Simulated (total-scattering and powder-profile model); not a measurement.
# Peak widths in the powder pattern of Li₇Ge₂: size and strain

Li₇Ge₂, orthorhombic, space group Cmmm (No. 65); a = 9.114 Å, b = 13.072 Å and c = 4.458 Å (computed by DFT). The lines were simulated for Co Kα₁ and Kα₂ radiation with everything equal but the crystallites: large ones, ones of 30 nm and 20 nm, and ones with a microstrain of 0.2 %. The left panel shows the shape that the simulation gives one line, without its neighbours; the right one shows the widths of all lines. All widths are those of the Kα₁ line alone; the Kα₂ line beside it widens the peak that is measured.

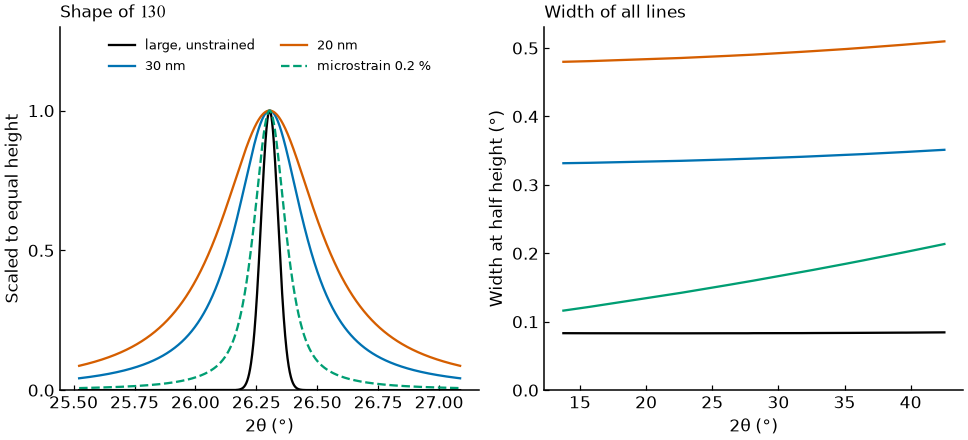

(130) at 26.3° is 0.083° wide for large, unstrained crystallites, which is the instrument's share, and 0.489° for crystallites of 20 nm. Scherrer's formula D = 0.9λ/(β cos θ), with the difference of 0.405° as β, gives 23 nm against the 20 nm put in; the two widths don't simply add, since the instrument's part is Gaussian and that of the size Lorentzian. Microstrain, a spread of the lattice constants, broadens lines by 4ε tan θ and so acts most at high angles (0.116° to 0.213° wide over this range at 0.2 %), while the size broadens them by 1/cos θ, nearly evenly at low angles. That difference tells the two apart. The structure is taken as given: this run doesn't tell whether it is the form that the compound takes at room conditions.
